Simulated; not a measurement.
# LiLaO2 (P2_1/c): V_O (site 1), q = 0, part 2 of 2

How does the lattice of LiLaO2 (P2_1/c) respond to V_O (site 1) at charge 0, and which states lie at the filling edge? The model is a cell of 64 host atoms with 1 O taken out.

Plane-wave PAW DFT, PBEsol; relaxation and single points of a defect supercell.

So far: The structure; Geometry, PBEsol.

### 2. Geometry, PBEsol (continued)

Level of this step: plane-wave PAW DFT, PBEsol; relaxation of all atoms of a defect supercell.

The steps of the relaxation:

| step | energy less that of the first step (eV) | largest force component (eV/Å) |
| --- | --- | --- |
| 1 | 0.0000 | 1.1807 |
| 2 | -0.4014 | 1.3663 |
| 3 | -0.7700 | 0.7355 |
| 4 | -1.0306 | 0.0982 |
| 5 | -1.0426 | 0.0617 |
| 6 | -1.0405 | 0.1007 |
| 7 | -1.0541 | 0.0259 |
| 8 | -1.0594 | 0.0384 |
| 9 | -1.0735 | 0.0972 |
| 10 | -1.0986 | 0.1073 |
| 11 | -1.0910 | 0.3207 |
| 12 | -1.1128 | 0.0645 |
| 13 | -1.1165 | 0.0365 |
| 14 | -1.1175 | 0.0175 |
| 15 | -1.1175 | 0.0175 |

Relaxation steps 6, 11 were tried and not accepted.

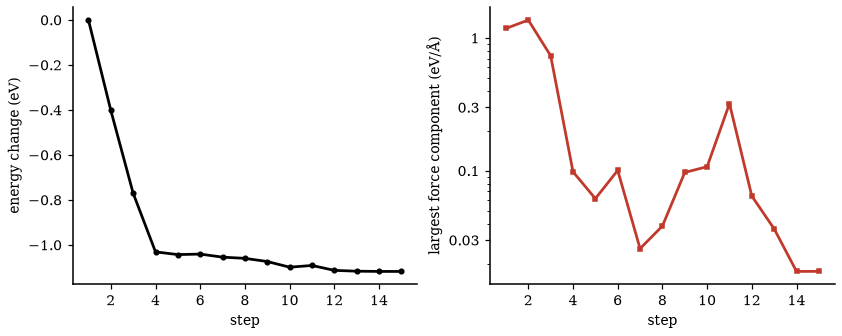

Energy and largest force along the relaxation.

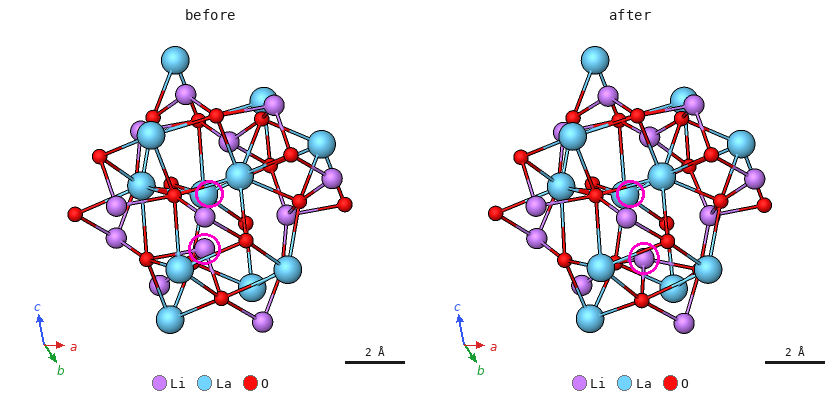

Before and after: the atoms that start within 5 Å of the centre. Li1, which moves most, is ringed if it is among them. A ring with no atom in it marks the empty centre.

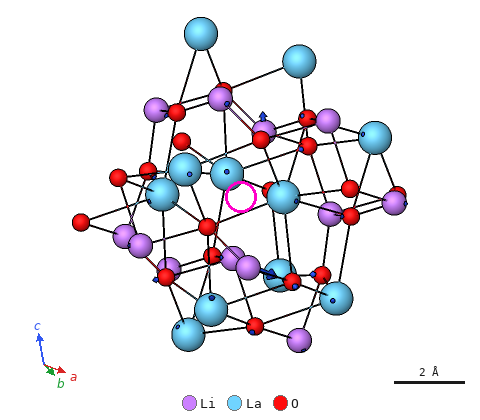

Displacements in the relaxation from the typed sites near the centre, exaggerated, the mean shift taken out; the longest in the cell stands for 0.75 Å. A ring marks the centre wherever it is empty.

The atoms that moved most (Å, from the sites as typed, ahead of the random displacement, the mean shift of all atoms taken out):

| atom | dx | dy | dz | length |
| --- | --- | --- | --- | --- |
| Li1 | 0.125 | -0.113 | 0.728 | 0.747 |
| Li7 | 0.123 | 0.107 | -0.077 | 0.180 |
| O52 | -0.037 | -0.010 | -0.107 | 0.113 |
| O33 | -0.034 | -0.059 | -0.090 | 0.113 |
| O39 | -0.093 | 0.033 | 0.024 | 0.101 |
| La18 | 0.093 | 0.007 | -0.007 | 0.094 |
| O45 | 0.006 | -0.090 | 0.013 | 0.091 |
| O40 | -0.060 | -0.022 | -0.062 | 0.089 |

The largest force component ends at 0.0175 eV/Å, within the tolerance of 0.02 eV/Å. The energy fell by 1.12 eV, counted from the randomly displaced start.

The atoms nearest to the centre after the run:

| atom | distance (Å) |
| --- | --- |
| Li7 | 2.157 |
| Li1 | 2.306 |
| La23 | 2.452 |
| La25 | 2.500 |
| La17 | 2.564 |
| O40 | 2.932 |
| Li12 | 2.938 |
| O49 | 3.067 |
| O42 | 3.069 |

### 3. Levels and charges at this geometry

Defect states can disperse in a cell of this size, so the energy is taken again at a 2×2×2 shifted mesh, on the relaxed structure. This run also reports how far each state near the gap is spread, and the spin density at the nuclei.

The sampling is now a 2×2×2 shifted mesh.

Contents of q0_M2.point/input.yaml:

```yaml
crystal:
  checkpoint: "../q0_M2.relax.run"
  host: checkpoint
basis:
  ecutwfc: 420
  xc_grid: 2
hamiltonian:
  xc: pbesol
kpoints:
  mp_grid: { grid: [2, 2, 2], shift: [0.5, 0.5, 0.5] }
magnetization:
  spin_polarized: true
  initial_magnetization: 2
  spin_locking: { lock_magnetization: hard }
scf:
  occupations: { method: fermi_dirac, width: 0.01 }
  max_iter: 100
output:
  forces: true
  eigenvalues: true
  charged_corrections:
    epsilon: [4.5, 4.58, 4.51]
    static_epsilon: [[20.94, 0.0, 1.74], [0.0, 19.87, 0.0], [1.74, 0.0, 23.55]]
    defect_position: [0.416717, 0.315001, 0.528692]
  eigenstates: { localisation: true }
  populations: true
  efg: {}
  band_densities: [{ bands: [v1, v1] }, { bands: [c1, c1] }]
  write_density: true
  write_potential: true
  volumetric_format: npy
checkpoint:
  read: "../q0_M2.relax.run"
  write: "../q0_M2.point.run"
  compress: false
  write_wavefunctions: false
  write_every: 100000
```

The run is started by

```console
$ dft run input.yaml --threads 4 --pin off --max-ram 7536MiB --backend cpu --events-out ev --progress --plain --runs-dir out
```

Numbers of over 12 decimals in the logs are rounded to 6 here.

Output:

```text
[...]
crystal.checkpoint: the structure is that of <dir>, a `relax` run, at its step 15: its result, under pbesol at a charge of 0 e; 63 atoms read, 0 with a starting moment; crystal.structure_sha256 for this input is
La: projections on atomic orbitals take those of the free atom [Kr 4d10] 4f0 5s2 5p6 5d1 6s2, of charge +0.00 (hamiltonian.pseudopotentials.projection_atoms); the dataset's partial waves leave at most 1.9e-5 of an orbital's norm unspanned inside its sphere
La: output.efg is read without spin–orbit coupling, which moves field gradients at and beside such atoms by some per cent and up to a factor of two; PAW files take it under magnetization.noncollinear and magnetization.spin_orbit
[...]
Crystal: 63 atoms, lattice volume = 819.245 Å³
Basis set: ecut = 420 eV, 16015 PW (Γ), exchange–correlation on 150×128×150 points (8 copies of the dense FFT grid, shifted against one another)
Bands: 269, of which v1, the nominal top of the filled ones, is band 205 counted from 1 (204 counted from 0)
Symmetry: 1 space group operations
[...]
k-points: 4 of 8 (time reversal used)
[...]
Starting moments: Σ|m| = 2 μB on 63 of 63 sites; this step starts from the density that it was given
[...]
SCF iter   8: F=-119311.533248 eV  HF=-119311.533248 eV  |F-HF|=2.62e-10  |Δ(HF+E_count)|=   4.80e-9  Δρ=2.07e-7 (↑1.99e-7 ↓2.07e-7)  dr2=1.55e-9  dr2_m=3.36e-11  M=2.000 μB ∫|m|=2.059 μB  ethr=5.17e-12  ⟨swp⟩=7.6  Hψ=10381  notcnv=0
SCF 1 converged in 8 iterations: F = -119311.533248 eV  dr2 = 1.55e-9
[...]
SCF converged after 8 iterations
Stability checked in part: among states of this total moment the steps that led to this state did not find it unstable. No probe was made; neither looks for a lower state of another moment (fixed_total_moment; see scf.lower_state_search)
Magnetization: 2.0000 μB (206.0000 up, 204.0000 down)
Absolute magnetization: 2.0620 μB (∫|ρ↑−ρ↓|, with the PAW one-centre terms)
[...]
Per-site moments (μB) at R_I (Å): [(0.024852, 0.803921), (0.000125544, 0.780403), (0.000967066, 0.786754), [... 60 left out ...]
Free energy (F): -119311.533248 eV
[...]
Internal energy: -119311.533248 eV  (E = F + TS)
E sigma→0 (E₀):  -119311.533248 eV
Fermi energy:    11.947777 (↑ 12.149588, ↓ 10.295701) eV
[...]
--- Forces (eV/Å), atoms counted from 1 ---
  atom   1  Li     0.00466456     0.00880401    -0.00285003
  atom   2  Li     0.00239635     0.00241542     0.00293649
  [... 4 atoms left out ...]
  atom   7  Li     0.01400414     0.00926546     0.00864103
  [... 4 atoms left out ...]
  atom  12  Li     0.00507602     0.00527875    -0.00193197
  [... 4 atoms left out ...]
  atom  17  La     0.02874740     0.00062449     0.00888319
  [... 5 atoms left out ...]
  atom  23  La    -0.03053007     0.02025869     0.02773214
  [... 1 atom left out ...]
  atom  25  La    -0.00937734    -0.01034550    -0.02206041
  [... 14 atoms left out ...]
  atom  40  O     -0.02163334    -0.02234393    -0.00325658
  [... 1 atom left out ...]
  atom  42  O      0.01945278     0.00249185    -0.00381295
  [... 6 atoms left out ...]
  atom  49  O     -0.00938165     0.01012731     0.00885090
  [... 10 atoms left out ...]
  atom  60  O     -0.00627841     0.02048263    -0.00720843
  [... 3 atoms left out ...]
  max |Σ_I F_I| component: 1.22e-5 eV/Å
--- PAW observables at the nuclei: V_zz in 10²¹ V/m², potentials from the cell's mean, atoms counted from 1 ---
  atom   1  Li V_zz =    +0.154763   η = 0.8622   by run symmetry: allowed
            electrostatic potential = -174.054498 V   contact ρ = 93.134824 e/Å³   contact ρ_s (e/Å³): all electrons +0.187892, valence +0.183775
  [... 10 lines on atoms farther from the defect left out ...]
  atom   7  Li V_zz =    -0.249482   η = 0.4603   by run symmetry: allowed
[...]
atom  12  Li V_zz =    -0.065828   η = 0.4301   by run symmetry: allowed
[...]
atom  17  La V_zz =   +15.740273   η = 0.4096   by run symmetry: allowed
[...]
atom  23  La V_zz =   +18.117720   η = 0.4349   by run symmetry: allowed
[...]
atom  25  La V_zz =   -13.118705   η = 0.9754   by run symmetry: allowed
[...]
atom  40  O  V_zz =    +1.445832   η = 0.8330   by run symmetry: allowed
[...]
atom  42  O  V_zz =    +1.091321   η = 0.6243   by run symmetry: allowed
[...]
atom  49  O  V_zz =    +1.782461   η = 0.0522   by run symmetry: allowed
[...]
atom  60  O  V_zz =    +2.143411   η = 0.2547   by run symmetry: allowed
[...]
--- Band table (eV; the first three rows and the last of 8) ---
[...]
[... further k-points left out ...]
--- Löwdin populations: 63 sites ---
  site symbol       q [e]    m [muB]
     0     Li      2.3229     0.1069
     1     Li      2.2597     0.0021
  [... 4 atoms left out ...]
     6     Li      2.3021     0.0677
  [... 4 atoms left out ...]
    11     Li      2.2706     0.0183
  [... 4 atoms left out ...]
    16     La     10.3175     0.2563
  [... 5 atoms left out ...]
    22     La     10.4074     0.5180
  [... 1 atom left out ...]
    24     La     10.3209     0.2905
  [... 14 atoms left out ...]
    39      O      6.6696     0.0034
  [... 1 atom left out ...]
    41      O      6.6303    -0.0027
  [... 6 atoms left out ...]
    48      O      6.7264    -0.0018
  [... 10 atoms left out ...]
    59      O      6.7259     0.0000
  [... 3 atoms left out ...]
  spilling = 0.004695 (of n_electrons = 410.000000)
--- Band densities, each state counted as filled ---
  window                                       electrons  max residual (eV)  cut levels
  bands: [v1, v1]                    1.000000 + 1.000000             2.5e-4           0
  bands: [c1, c1]                    1.000000 + 1.000000             1.2e-4           0
```

It took 3 min on 4 threads of Arm Neoverse V2, shared host; peak memory 4.8 GiB.

Under PBEsol at a 2×2×2 shifted mesh the largest force component on this structure is 0.03 eV/Å.

From eigenstates.tsv, first k-point; energies on the run's zero. The participation number counts the atoms that a state is spread over, of 63; bands count from 0.

| spin | band | energy (eV) | occupation | participation | largest share on | share |
| --- | --- | --- | --- | --- | --- | --- |
| down | 198 | 8.226 | 1.00 | 30.8 | O51 | 0.06 |
| down | 199 | 8.272 | 1.00 | 32.7 | O50 | 0.07 |
| down | 200 | 8.292 | 1.00 | 27.9 | O37 | 0.08 |
| down | 201 | 8.313 | 1.00 | 26.7 | O51 | 0.07 |
| down | 202 | 8.423 | 1.00 | 23.6 | O33 | 0.11 |
| down | 203 | 8.454 | 1.00 | 29.6 | O57 | 0.06 |
| down | 204 | 12.057 | 0.00 | 12.2 | Li1 | 0.17 |
| down | 205 | 12.408 | 0.00 | 32.5 | La23 | 0.08 |
| down | 206 | 12.617 | 0.00 | 38.3 | La24 | 0.07 |
| down | 207 | 12.654 | 0.00 | 39.6 | La20 | 0.06 |
| down | 208 | 12.681 | 0.00 | 40.9 | La32 | 0.05 |
| up | 200 | 8.286 | 1.00 | 27.8 | O37 | 0.08 |
| up | 201 | 8.305 | 1.00 | 26.8 | O51 | 0.08 |
| up | 202 | 8.414 | 1.00 | 24.0 | O33 | 0.10 |
| up | 203 | 8.447 | 1.00 | 29.4 | O57 | 0.06 |
| up | 204 | 10.737 | 1.00 | 9.4 | Li1 | 0.21 |
| up | 205 | 11.858 | 1.00 | 15.0 | La23 | 0.17 |
| up | 206 | 12.537 | 0.00 | 40.3 | La23 | 0.05 |
| up | 207 | 12.585 | 0.00 | 39.5 | La28 | 0.06 |
| up | 208 | 12.627 | 0.00 | 39.9 | La25 | 0.05 |
| up | 209 | 12.667 | 0.00 | 31.6 | La23 | 0.06 |
| up | 210 | 12.722 | 0.00 | 35.1 | La17 | 0.07 |

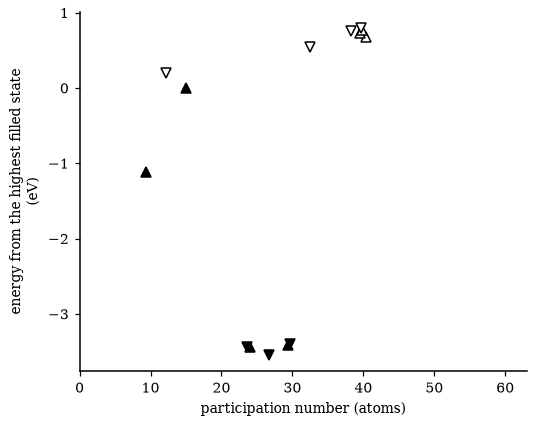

States next to the filling edge at the first k-point: energy against spread. Filled marks are occupied, open marks empty; triangles up and down are the spins.

Under PBEsol at the first k-point of a 2×2×2 shifted mesh, the highest filled state is spin up, spread over 15 of 63 atoms, and the lowest empty one, 0.20 eV above it, is spin down, spread over 12 of 63 atoms.

Löwdin populations of the atoms near the centre, and their excess over far atoms of the same element, which can also hold differences between inequivalent host sites (the log counts sites from 0):

| atom | distance from the centre (Å) | electrons | excess |
| --- | --- | --- | --- |
| Li7 | 2.16 | 2.302 | 0.044 |
| Li1 | 2.31 | 2.323 | 0.065 |
| La23 | 2.45 | 10.407 | 0.157 |
| La25 | 2.50 | 10.321 | 0.070 |
| La17 | 2.56 | 10.317 | 0.067 |
| O40 | 2.93 | 6.670 | -0.030 |
| Li12 | 2.94 | 2.271 | 0.013 |
| O49 | 3.07 | 6.726 | 0.027 |

The largest moments in the atoms' spheres: La23 0.10, La25 0.06, La17 0.05, La28 0.03, La18 0.03, Li1 0.02 μB.

Contact couplings A = (2/3) μ0 ge μB gN μN ρs / (2S h), for each element's most abundant magnetic isotope:

| atom | isotope | distance from the centre (Å) | contact spin density (e/Å³) | A (MHz) |
| --- | --- | --- | --- | --- |
| La23 | 139La | 2.45 | 3.28 | 154.7 |
| La25 | 139La | 2.50 | 2.73 | 128.8 |
| La17 | 139La | 2.56 | 2.25 | 106.2 |
| Li1 | 7Li | 2.31 | 0.188 | 24.2 |
| Li7 | 7Li | 2.16 | 0.146 | 18.8 |
| La28 | 139La | 4.02 | 0.314 | 14.8 |
| O53 | 17O | 3.28 | 0.187 | -8.4 |
| La18 | 139La | 3.77 | 0.103 | 4.8 |
| La22 | 139La | 5.45 | 0.0990 | 4.7 |
| O47 | 17O | 4.88 | 0.0874 | -3.9 |

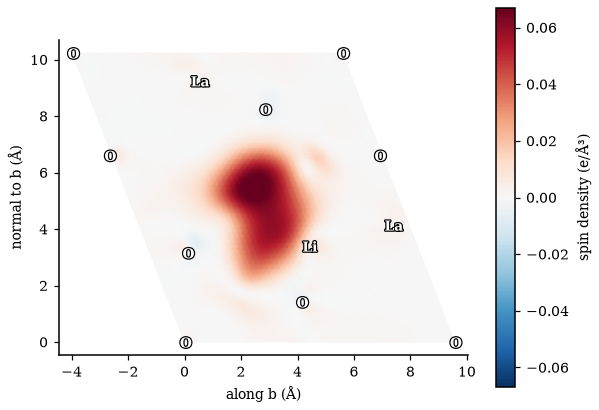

Spin density in the bc plane at fractional x = 0.417, through the centre, with atoms of Li and La and O within 0.45 Å of it.

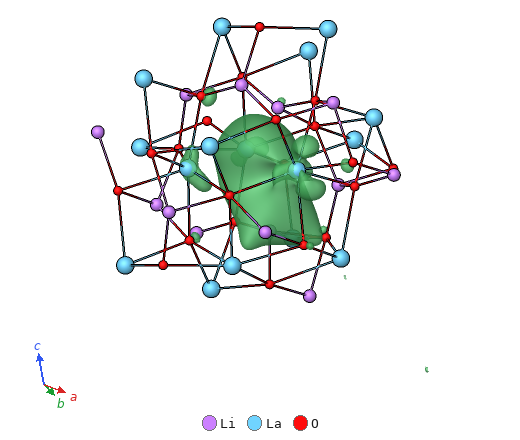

Surface of spin density = 0.022 e/Å³, which holds about 50 % of the integral of its size. Atoms within 5.5 Å of the centre are drawn.

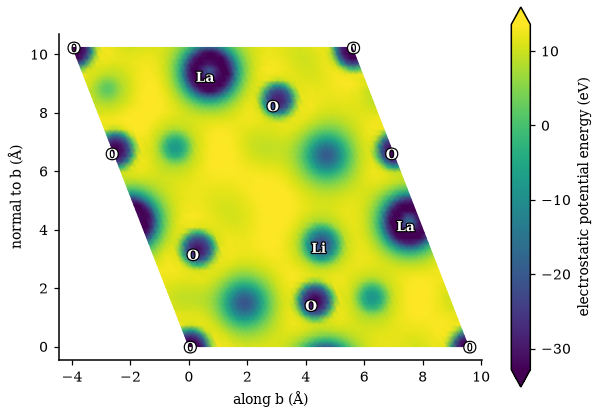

Electrostatic potential energy in the bc plane at fractional x = 0.417, through the centre, with atoms of Li and La and O within 0.45 Å of it. With pseudopotentials it is smooth inside the atoms' cores, unlike the true potential.

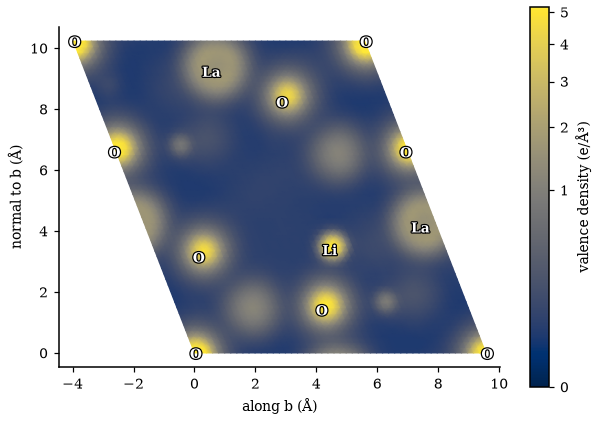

Valence density in the bc plane at fractional x = 0.417, through the centre, with atoms of Li and La and O within 0.45 Å of it. It is the smooth field of the valence electrons, not physical close to the nuclei. The colour scale is stretched toward low values.

From the caveats of place-levels on the PBEsol run of this state at a 2×2×2 shifted mesh, each cut to its opening words:

- charge 0 (2 μB): its displacements don't fall off away from the defect: farther atoms stand 0.055 Å off the host's places

### 4. Outcome

- charge: 0
- total moment: 2.00 μB, locked in the input
- energy over the lowest state of this charge, uncorrected: 0.39 eV
- energy gained in the first finished relaxation of this state as set up: 1.12 eV, from the randomly displaced start
- largest displacement from the ideal sites: 0.75 Å
- atoms nearest to the centre: Li 2.16, Li 2.31, La 2.45, La 2.50, La 2.56, O 2.93, Li 2.94 Å
- highest filled state at the first k-point: spin up, spread over 15 of 63 atoms
- lowest empty state at the first k-point: 0.20 eV above it, spin down, spread over 12 of 63 atoms
- largest contact hyperfine coupling: 155 MHz (139La, La23)

What this shows: At charge 0 the cell relaxes by 1.12 eV from its start (a figure that depends in part on that start) in its first finished relaxation; after the last one (PBEsol) atoms stand up to 0.75 Å from the ideal sites; at the first k-point the highest filled state is spread over 15 of 63 atoms and the lowest empty one lies 0.20 eV above it. place-levels (PBEsol) holds charge 0 at 0 μB (lowest) and 2 μB (0.39 eV over the lowest), and puts (+1/0) at 2.95 eV and (0/−1) at 3.62 eV above the valence top, with a gap of 3.74 eV. Another run of this charge, with another spin or start, lies 0.39 eV lower under PBEsol at a 2×2×2 shifted mesh, so this is not the ground state. The energy fell by 1.118 eV from the randomly displaced start; against the sites as typed, Li1 ends farthest off, by 0.75 Å, once the mean shift is taken out. What this leaves open: PBEsol makes the gap too small and tends to spread out bound carriers; spin–orbit coupling, which can matter with heavy atoms, is left out.

[Logs are printed without paths, hosts, clocks, repeated set-up lines and the standing remarks that a program may print on its own settings, such as how far it seeks lower states.]

[Hosts, paths, dates, database ids (printed as entryN), source tags and the programs' standing remarks are cut or masked in the printed files.]

[A defect's name tells the site on which it was built; relaxed atoms can leave that site.]

[For some hosts the program warned that the k-mesh of the response run may be too coarse for force constants and the static dielectric constant; such warnings are not shown here.]
